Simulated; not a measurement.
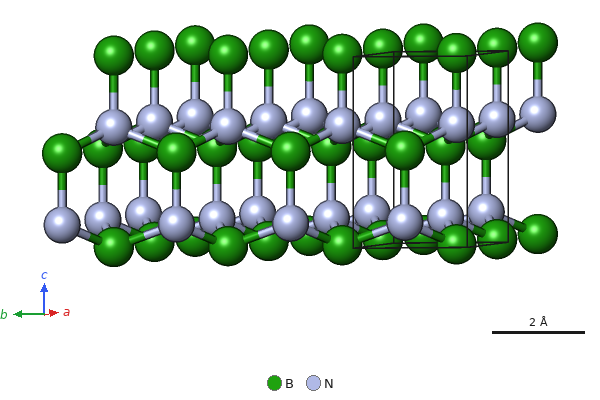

*The input geometry (ball-and-stick view of the cell of the calculation, repeated 3 × 4 × 1, seen at an oblique angle).*

## Run report: BN, geometry relaxation (part 1 of 2)

The run: geometry relaxation of BN (P6₃mc, 4 atoms in the cell). Method and program: DFT LDA, scalar-relativistic, plane waves, PAW, no spin polarisation.

The structure derives from a Materials Project entry. It belongs to a series of runs on one base structure; here: relaxed at 8 GPa.

### The program's output
```
Engine: dft, x86_64-unknown-linux-gnu
Pseudopotentials: kind: paw
Pseudopotential: B, paw, valence charge 3, recommended cutoff 420 eV (normal), B.paw
Pseudopotential: N, paw, valence charge 5, recommended cutoff 420 eV (normal), N.paw
Functional definition: SPW92
  exchange = slater_x
  correlation = pw_c
Crystal: 4 atoms, lattice volume = 22.851 Å³
Basis set: ecut = 420 eV, 427 PW (Γ)
Bands: 12, of which v1, the nominal top of the filled ones, is band 8 counted from 1 (7 counted from 0)
Symmetry: 12 space group operations
Space group: P63mc (ITA 186), of the structure as read, at distance tolerance 2.8e-5 Å
k-points: 76 of 864 (time reversal used)
Non-local potential: B, projectors of the file, l = 0: 2, l = 1: 2, l = 2: 1
Non-local potential: N, projectors of the file, l = 0: 2, l = 1: 2, l = 2: 1
PAW form: soft (Blöchl's): semilocal exchange-correlation on the pseudo side does not see the compensation charge
PAW frozen core: B, regenerated for the run's functional, and the local potential with it (the file was generated under x = pbe(κ = 0.804, μ = 0.2195149727645171), c = pbe(β = 0.06672455060314922))
PAW frozen core: N, regenerated for the run's functional, and the local potential with it (the file was generated under x = pbe(κ = 0.804, μ = 0.2195149727645171), c = pbe(β = 0.06672455060314922))
PAW one-centre angular grid: B, 110 points (default); XC on 64 Gauss nodes
PAW one-centre angular grid: N, 110 points (default); XC on 64 Gauss nodes
Initial density: superposition of atomic densities (neutral atoms: chi_scale 0, normalization atom), corrected by the library's trained network
Initial wavefunctions: pseudopotential atomic-orbital guess
Functional: x = slater, c = lda
SCF iter   1: F=—  HF=-1052.869976 eV  |F-HF|=—  |Δ(HF+E_count)|=         —  Δρ=1.03e-2  dr2=1.88e-2  ethr=1.77e-3  ⟨swp⟩=4.5  Hψ=4266  notcnv=0  defer=128
preconditioner: auto → none  [insulator: Δε(μ)=4.825 eV  Ē_g=17.821 eV  n_scr=2 (ndim 8)  ℏωp=31.1 eV  f_vac=0.000  ε∞_Penn≈4.0]
SCF iter   2: F=—  HF=-1052.864462 eV  |F-HF|=—  |Δ(HF+E_count)|=   5.51e-3  Δρ=3.88e-3  dr2=1.43e-3  ethr=1.17e-4  ⟨swp⟩=2.9  Hψ=2184  notcnv=0  defer=149
SCF iter   3: F=—  HF=-1052.864027 eV  |F-HF|=—  |Δ(HF+E_count)|=   4.35e-4  Δρ=1.55e-3  dr2=1.73e-4  ethr=8.97e-6  ⟨swp⟩=2.0  Hψ=1531  notcnv=0  defer=149
SCF iter   4: F=—  HF=-1052.863983 eV  |F-HF|=—  |Δ(HF+E_count)|=   4.43e-5  Δρ=1.69e-4  dr2=1.83e-6  ethr=1.08e-6  ⟨swp⟩=1.0  Hψ=912  notcnv=0  defer=8
SCF iter   5: F=—  HF=-1052.863982 eV  |F-HF|=—  |Δ(HF+E_count)|=   1.03e-6  Δρ=1.41e-5  dr2=1.51e-8  ethr=1.14e-8  ⟨swp⟩=2.2  Hψ=1502  notcnv=0
SCF iter   6: F=-1052.863982 eV  HF=-1052.863982 eV  |F-HF|=1.00e-10  |Δ(HF+E_count)|=  7.68e-10  Δρ=1.86e-6  dr2=1.73e-10  ethr=9.42e-11  ⟨swp⟩=6.1  Hψ=6032  notcnv=0
SCF 1 converged in 6 iterations: F = -1052.863982 eV  dr2 = 1.73e-10
  greatest PAW one-centre occupation: 0.784 electrons in one spin orbital (limit 2), on the N atom at site 3 (counted from 0), in its partial waves of l = 0
relax step   1: F+E_penalty+E_count = -1052.86398183 eV  Δ(F+E_penalty+E_count) = +0.000e0 eV  max|allowed force component| = 4.377e-4 eV/Å  Δτ_max = 0.0000 Å  P = +2.998 GPa  Ω = 22.851 Å³  (6 SCF iters, dr2 threshold 1.00e-7 eV, accepted)
Crystal: 4 atoms, lattice volume = 22.691 Å³
Initial density: handed on by an earlier stage of this run
Initial wavefunctions: those handed on with the density
iter 1 solved again at ethr=4.51e-6 eV; its pass at ethr=3.10e-3 eV (dr2=7.21e-4 eV) is discarded
SCF iter   1: F=—  HF=-1052.861130 eV  |F-HF|=—  |Δ(HF+E_count)|=         —  Δρ=1.90e-3  dr2=6.93e-4  ethr=4.51e-6  ⟨swp⟩=1.7  Hψ=4944  notcnv=0  defer=118
preconditioner: auto → none  [insulator: Δε(μ)=4.917 eV  Ē_g=17.954 eV  n_scr=2 (ndim 8)  ℏωp=31.2 eV  f_vac=0.000  ε∞_Penn≈4.0]
SCF iter   2: F=—  HF=-1052.860883 eV  |F-HF|=—  |Δ(HF+E_count)|=   2.47e-4  Δρ=6.76e-4  dr2=7.63e-5  ethr=4.33e-6  ⟨swp⟩=2.0  Hψ=1556  notcnv=0  defer=149
SCF iter   3: F=—  HF=-1052.860855 eV  |F-HF|=—  |Δ(HF+E_count)|=   2.79e-5  Δρ=2.14e-4  dr2=8.94e-6  ethr=4.77e-7  ⟨swp⟩=2.8  Hψ=1578  notcnv=0
SCF iter   4: F=-1052.860852 eV  HF=-1052.860852 eV  |F-HF|=6.07e-9  |Δ(HF+E_count)|=   3.06e-6  Δρ=3.19e-5  dr2=7.88e-8  ethr=2.50e-9  ⟨swp⟩=8.3  Hψ=7565  notcnv=0
SCF 2 converged in 4 iterations: F = -1052.860852 eV  dr2 = 7.88e-8
  greatest PAW one-centre occupation: 0.785 electrons in one spin orbital (limit 2), on the N atom at site 3 (counted from 0), in its partial waves of l = 0
relax step   2: F+E_penalty+E_count = -1052.86085213 eV  Δ(F+E_penalty+E_count) = +3.130e-3 eV  max|allowed force component| = 1.152e-3 eV/Å  Δτ_max = 0.0001 Å  P = +6.023 GPa  Ω = 22.691 Å³  energy of the carried Pulay correction = +1.355e-3 eV  (4 SCF iters, dr2 threshold 4.00e-7 eV, accepted)
Crystal: 4 atoms, lattice volume = 22.588 Å³
iter 1 solved again at ethr=1.93e-6 eV; its pass at ethr=3.10e-3 eV (dr2=3.08e-4 eV) is discarded
SCF iter   1: F=—  HF=-1052.857332 eV  |F-HF|=—  |Δ(HF+E_count)|=         —  Δρ=1.24e-3  dr2=2.97e-4  ethr=1.93e-6  ⟨swp⟩=1.0  Hψ=4868  notcnv=0  defer=33
preconditioner: auto → none  [insulator: Δε(μ)=4.900 eV  Ē_g=18.004 eV  n_scr=2 (ndim 8)  ℏωp=31.3 eV  f_vac=0.000  ε∞_Penn≈4.0]
SCF iter   2: F=—  HF=-1052.857227 eV  |F-HF|=—  |Δ(HF+E_count)|=   1.05e-4  Δρ=4.46e-4  dr2=3.26e-5  ethr=1.85e-6  ⟨swp⟩=2.0  Hψ=1506  notcnv=0  defer=132
SCF iter   3: F=—  HF=-1052.857216 eV  |F-HF|=—  |Δ(HF+E_count)|=   1.11e-5  Δρ=1.42e-4  dr2=3.87e-6  ethr=2.04e-7  ⟨swp⟩=2.7  Hψ=1567  notcnv=0  defer=142
SCF iter   4: F=-1052.857215 eV  HF=-1052.857215 eV  |F-HF|=2.57e-9  |Δ(HF+E_count)|=   1.28e-6  Δρ=2.17e-5  dr2=3.61e-8  ethr=2.50e-9  ⟨swp⟩=8.8  Hψ=7540  notcnv=0
SCF 3 converged in 4 iterations: F = -1052.857215 eV  dr2 = 3.61e-8
relax step   3: F+E_penalty+E_count = -1052.85721507 eV  Δ(F+E_penalty+E_count) = +3.637e-3 eV  max|allowed force component| = 1.686e-3 eV/Å  Δτ_max = 0.0001 Å  P = +8.027 GPa  Ω = 22.588 Å³  energy of the carried Pulay correction = +2.236e-3 eV  (4 SCF iters, dr2 threshold 4.00e-7 eV, accepted)
Crystal: 4 atoms, lattice volume = 22.589 Å³
iter 1 solved again at ethr=4.90e-10 eV; its pass at ethr=3.10e-3 eV (dr2=7.84e-8 eV) is discarded
SCF iter   1: F=—  HF=-1052.857230 eV  |F-HF|=—  |Δ(HF+E_count)|=         —  Δρ=2.85e-5  dr2=7.85e-8  ethr=4.90e-10  ⟨swp⟩=2.1  Hψ=5181  notcnv=0
preconditioner: auto → none  [insulator: Δε(μ)=4.884 eV  Ē_g=18.000 eV  n_scr=2 (ndim 8)  ℏωp=31.3 eV  f_vac=0.000  ε∞_Penn≈4.0]
SCF iter   2: F=—  HF=-1052.857229 eV  |F-HF|=—  |Δ(HF+E_count)|=   2.03e-8  Δρ=1.20e-5  dr2=1.25e-8  ethr=4.90e-10  ⟨swp⟩=2.0  Hψ=1388  notcnv=0
SCF iter   3: F=-1052.857229 eV  HF=-1052.857229 eV  |F-HF|=4.38e-10  |Δ(HF+E_count)|=   1.67e-9  Δρ=2.41e-6  dr2=6.91e-10  ethr=2.82e-11  ⟨swp⟩=6.8  Hψ=4945  notcnv=0
SCF 4 converged in 3 iterations: F = -1052.857229 eV  dr2 = 6.91e-10
relax step   4: F+E_penalty+E_count = -1052.85722949 eV  Δ(F+E_penalty+E_count) = -1.443e-5 eV  max|allowed force component| = 4.279e-4 eV/Å  Δτ_max = 0.0000 Å  P = +8.018 GPa  Ω = 22.589 Å³  energy of the carried Pulay correction = +2.233e-3 eV  (3 SCF iters, dr2 threshold 4.52e-9 eV, accepted)
iter 1 solved again at ethr=2.33e-10 eV; its pass at ethr=3.10e-3 eV (dr2=3.73e-8 eV) is discarded
SCF iter   1: F=—  HF=-1052.857266 eV  |F-HF|=—  |Δ(HF+E_count)|=         —  Δρ=1.51e-5  dr2=3.76e-8  ethr=2.33e-10  ⟨swp⟩=2.6  Hψ=5291  notcnv=0
preconditioner: auto → none  [insulator: Δε(μ)=4.885 eV  Ē_g=17.999 eV  n_scr=2 (ndim 8)  ℏωp=31.3 eV  f_vac=0.000  ε∞_Penn≈4.0]
SCF iter   2: F=—  HF=-1052.857266 eV  |F-HF|=—  |Δ(HF+E_count)|=   1.37e-8  Δρ=5.20e-6  dr2=3.90e-9  ethr=2.33e-10  ⟨swp⟩=2.0  Hψ=1432  notcnv=0
SCF iter   3: F=-1052.857266 eV  HF=-1052.857266 eV  |F-HF|=2.46e-10  |Δ(HF+E_count)|=   1.41e-9  Δρ=1.80e-6  dr2=4.49e-10  ethr=1.77e-11  ⟨swp⟩=6.2  Hψ=4245  notcnv=0
SCF 5 converged in 3 iterations: F = -1052.857266 eV  dr2 = 4.49e-10
relax step   5: F+E_penalty+E_count = -1052.85726614 eV  Δ(F+E_penalty+E_count) = -3.664e-5 eV  max|allowed force component| = 2.579e-5 eV/Å  Δτ_max = 0.0000 Å  P = +8.001 GPa  Ω = 22.589 Å³  energy of the carried Pulay correction = +2.226e-3 eV  (3 SCF iters, dr2 threshold 2.83e-9 eV, accepted)
Initial wavefunctions: pseudopotential atomic-orbital guess (no wavefunctions were taken with the density)
iter 1 solved again at ethr=1.60e-8 eV; its pass at ethr=3.10e-3 eV (dr2=2.56e-6 eV) is discarded
SCF iter   1: F=—  HF=-1052.855150 eV  |F-HF|=—  |Δ(HF+E_count)|=         —  Δρ=1.13e-4  dr2=4.19e-7  ethr=1.60e-8  ⟨swp⟩=3.1  Hψ=7044  notcnv=0  defer=144
SCF iter   2: F=—  HF=-1052.855149 eV  |F-HF|=—  |Δ(HF+E_count)|=   1.10e-6  Δρ=5.38e-5  dr2=9.67e-8  ethr=2.62e-9  ⟨swp⟩=2.5  Hψ=1480  notcnv=0  defer=53
SCF iter   3: F=—  HF=-1052.855149 eV  |F-HF|=—  |Δ(HF+E_count)|=   3.88e-8  Δρ=1.70e-5  dr2=2.06e-8  ethr=6.04e-10  ⟨swp⟩=2.4  Hψ=1509  notcnv=0  defer=53
SCF iter   4: F=—  HF=-1052.855149 eV  |F-HF|=—  |Δ(HF+E_count)|=   2.57e-9  Δρ=1.53e-6  dr2=1.44e-10  ethr=1.29e-10  ⟨swp⟩=2.0  Hψ=1444  notcnv=0  defer=54
SCF iter   5: F=-1052.855149 eV  HF=-1052.855149 eV  |F-HF|=4.55e-13  |Δ(HF+E_count)|=  4.48e-11  Δρ=1.34e-7  dr2=1.11e-12  ethr=1.00e-12  ⟨swp⟩=5.9  Hψ=5425  notcnv=0
SCF 6 converged in 5 iterations: F = -1052.855149 eV  dr2 = 1.11e-12
relax step   6: F+E_penalty+E_count = -1052.85514917 eV  Δ(F+E_penalty+E_count) = +2.117e-3 eV  max|allowed force component| = 2.197e-4 eV/Å  Δτ_max = 0.0000 Å  P = +7.846 GPa  Ω = 22.589 Å³  stress off target by 1.60e-1 GPa  SCF on the basis re-selected at this cell (its energy is not comparable with the rows above)  (5 SCF iters)
basis re-selected at this cell: Δ(F+E_penalty+E_count) = +2.117e-3 eV, ΔP = -0.155 GPa vs the last step (what re-selecting the basis moved, of the pressure what is left beyond the Pulay correction that the steps carried, after the strain that the cell walked since its last selection, with what the two solves' SCF thresholds leave and, on support functions, any second-order correction that the steps lacked; it is no measure of the basis error at this ecutwfc). This SCF's stress stands 1.60e-1 GPa from its target on what of the cell is left free (relax.cell.stress_tol is 2.00e-2 GPa) and its largest allowed force component is 2.20e-4 eV/Å (relax.f_tol is 1.00e-3 eV/Å): not within both, so this SCF does not close the relaxation
Crystal: 4 atoms, lattice volume = 22.582 Å³
iter 1 solved again at ethr=1.13e-8 eV; its pass at ethr=3.10e-3 eV (dr2=1.81e-6 eV) is discarded
SCF iter   1: F=—  HF=-1052.854829 eV  |F-HF|=—  |Δ(HF+E_count)|=         —  Δρ=9.54e-5  dr2=1.74e-6  ethr=1.13e-8  ⟨swp⟩=1.0  Hψ=4864  notcnv=0
preconditioner: auto → none  [insulator: Δε(μ)=4.885 eV  Ē_g=18.004 eV  n_scr=2 (ndim 8)  ℏωp=31.3 eV  f_vac=0.000  ε∞_Penn≈4.0]
SCF iter   2: F=—  HF=-1052.854828 eV  |F-HF|=—  |Δ(HF+E_count)|=   6.19e-7  Δρ=3.38e-5  dr2=1.90e-7  ethr=1.09e-8  ⟨swp⟩=2.1  Hψ=1450  notcnv=0
SCF iter   3: F=-1052.854828 eV  HF=-1052.854828 eV  |F-HF|=1.19e-8  |Δ(HF+E_count)|=   6.54e-8  Δρ=1.07e-5  dr2=2.22e-8  ethr=3.98e-10  ⟨swp⟩=8.2  Hψ=6113  notcnv=0
SCF 7 converged in 3 iterations: F = -1052.854828 eV  dr2 = 2.22e-8
  greatest PAW one-centre occupation: 0.785 electrons in one spin orbital (limit 2), on the N atom at site 2 (counted from 0), in its partial waves of l = 0
relax step   7: F+E_penalty+E_count = -1052.85482781 eV  Δ(F+E_penalty+E_count) = +3.214e-4 eV  max|allowed force component| = 9.890e-6 eV/Å  Δτ_max = 0.0000 Å  P = +7.996 GPa  Ω = 22.582 Å³  energy of the carried Pulay correction = +6.648e-5 eV  (3 SCF iters, dr2 threshold 6.36e-8 eV, accepted)
iter 1 solved again at ethr=2.36e-8 eV; its pass at ethr=3.10e-3 eV (dr2=3.77e-6 eV) is discarded
SCF iter   1: F=—  HF=-1052.854772 eV  |F-HF|=—  |Δ(HF+E_count)|=         —  Δρ=1.14e-5  dr2=2.18e-8  ethr=2.36e-8  ⟨swp⟩=3.0  Hψ=7037  notcnv=0  defer=144
preconditioner: auto → none  [insulator: Δε(μ)=4.884 eV  Ē_g=18.004 eV  n_scr=2 (ndim 8)  ℏωp=31.3 eV  f_vac=0.000  ε∞_Penn≈4.0]
SCF iter   2: F=—  HF=-1052.854772 eV  |F-HF|=—  |Δ(HF+E_count)|=   2.56e-7  Δρ=5.25e-6  dr2=3.21e-9  ethr=1.37e-10  ⟨swp⟩=2.5  Hψ=1510  notcnv=0  defer=54
SCF iter   3: F=—  HF=-1052.854772 eV  |F-HF|=—  |Δ(HF+E_count)|=  7.09e-10  Δρ=1.87e-6  dr2=6.33e-10  ethr=2.01e-11  ⟨swp⟩=2.6  Hψ=1550  notcnv=0  defer=54
SCF iter   4: F=—  HF=-1052.854772 eV  |F-HF|=—  |Δ(HF+E_count)|=  1.82e-10  Δρ=3.40e-7  dr2=7.56e-12  ethr=3.96e-12  ⟨swp⟩=2.2  Hψ=1462  notcnv=0  defer=54
SCF iter   5: F=-1052.854772 eV  HF=-1052.854772 eV  |F-HF|=2.27e-13  |Δ(HF+E_count)|=    0.00e0  Δρ=2.41e-8  dr2=6.52e-14  ethr=1.00e-12  ⟨swp⟩=7.1  Hψ=4613  notcnv=0
SCF 8 converged in 5 iterations: F = -1052.854772 eV  dr2 = 6.52e-14
relax step   8: F+E_penalty+E_count = -1052.85477155 eV  Δ(F+E_penalty+E_count) = +5.625e-5 eV  max|allowed force component| = 1.332e-5 eV/Å  Δτ_max = 0.0000 Å  P = +7.996 GPa  Ω = 22.582 Å³  stress off target by 5.29e-3 GPa  SCF on the basis re-selected at this cell (its energy is not comparable with the rows above)  (5 SCF iters)
```

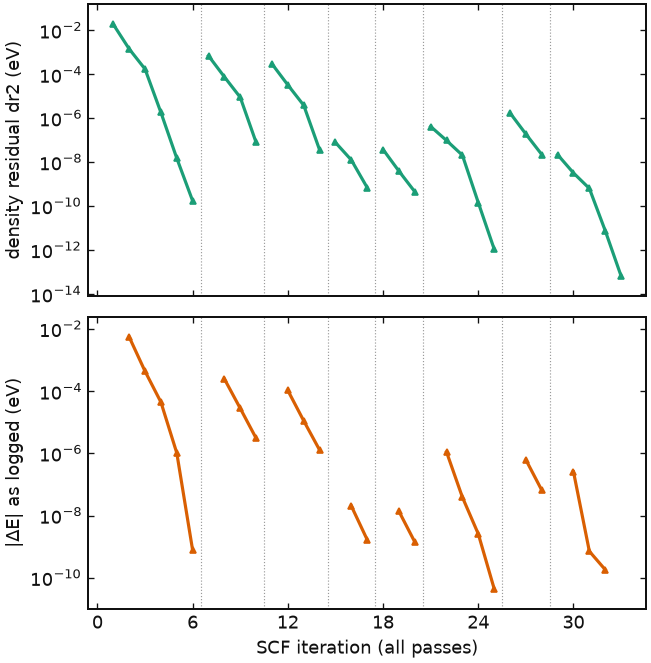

*Convergence of the self-consistent field: density residual dr2 and size of the energy change against the SCF iteration. The dotted lines part the SCF passes of the relaxation: geometry steps, rejected trials and re-solves on a re-selected basis.*

The 8 passes take 3 to 6 iterations each, 33 in all.

Cost: the LDA cell relaxation behind this (4 atoms in its input) took 35 s of wall time on one thread of Intel Xeon at 2.5 GHz (Skylake/Cascade Lake), with a peak memory of 0.33 GiB. Command: `dft run input.yaml --threads 1 --pin off --max-ram 3072MiB --backend cpu --events-out ev --progress --plain --runs-dir out`. The host was shared with other jobs. The program was a development build.
